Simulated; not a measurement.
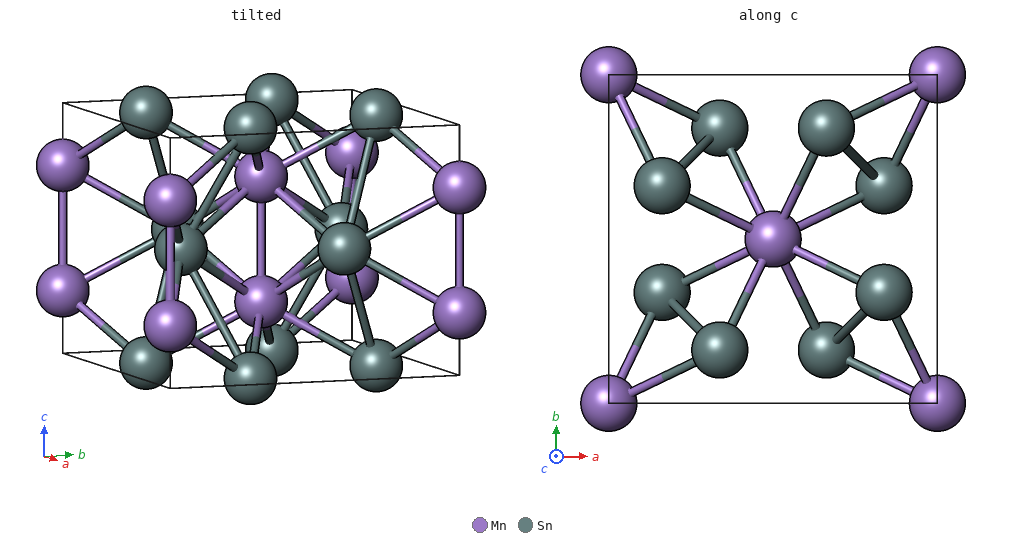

Structure drawing (ball-and-stick), viewed slightly off an axis and along the c axis. The conventional unit cell is drawn as a box. Cell: a = 6.66 Å, b = 6.66 Å, c = 5.45 Å, α = 90.00°, β = 90.00°, γ = 90.00°.

Starting structure: a structure as deposited in the Crystallography Open Database. Earlier steps of the study may have refined or changed the cell and positions. A calculation with the program used it as input.

**Characterise what is shown.**

The material is MnSn₂. The lattice is body-centred tetragonal and the space group I4/mcm (No. 140). In the cell are 4 Mn, 8 Sn, which makes 4 formula units. The Mn atoms are each bonded to eight Sn and two Mn (about 2.8 Å to Sn, 2.7 Å to Mn). The neighbours of Sn are four Mn and three Sn (about 2.8 Å to Mn, 3.1 to 3.2 Å to Sn). The bonds build a three-dimensional framework.

Calculation details: unnamed code, DFT PBEsol, scalar-relativistic, plane waves, PAW; 420 eV cutoff, k-points about 0.19 Å⁻¹ apart, Gaussian smearing of 0.1 eV, collinear spins.

**Which atoms carry magnetic moments in this run, and how do they order?**

The state reached is ferromagnetic. Sizes: Mn 2.5 μB; net moment 4.6 μB in the run's cell of 6 atoms.

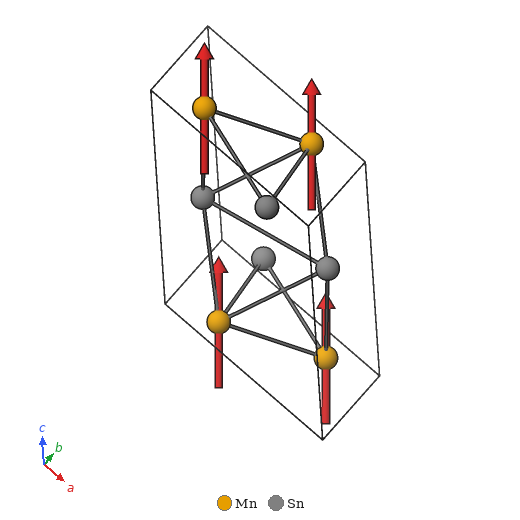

Site moments above 0.25 μB as arrows, small induced ones on non-metal atoms left out (red along the largest or up, blue against, purple across). The run's cell of 6 atoms is drawn, so axes and origin can differ from the first picture.

**Is it conducting or gapped at this level?**

A metal: bands cross the Fermi level.

**Is the structure relaxed at this level of theory?**

No. The largest force is 0.25 eV/Å, on Sn. The pressure is -5.3 GPa, so the cell would contract.

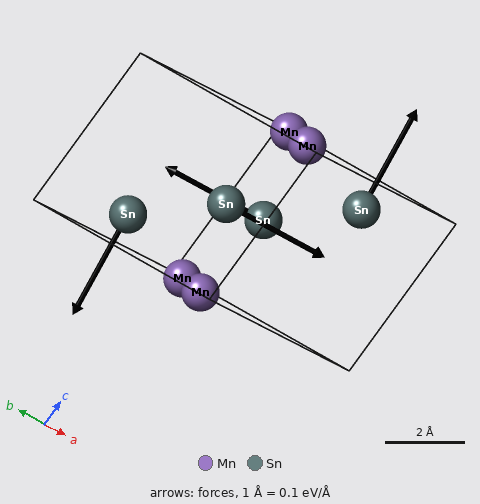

The forces as arrows. The run's cell of 6 atoms is drawn, so axes and origin can differ from the first picture.

Time and hardware: the PBEsol single point behind this (6 atoms in its input) needed 91 s of wall time on one thread of Intel Xeon Platinum 8259CL (Skylake/Cascade Lake), with a peak memory of 0.87 GiB. Launch command: `dft run input.yaml --threads 1 --pin off --max-ram 2560MiB --backend cpu --events-out ev --progress --plain --runs-dir out`. The host was shared, and the program was a development build.
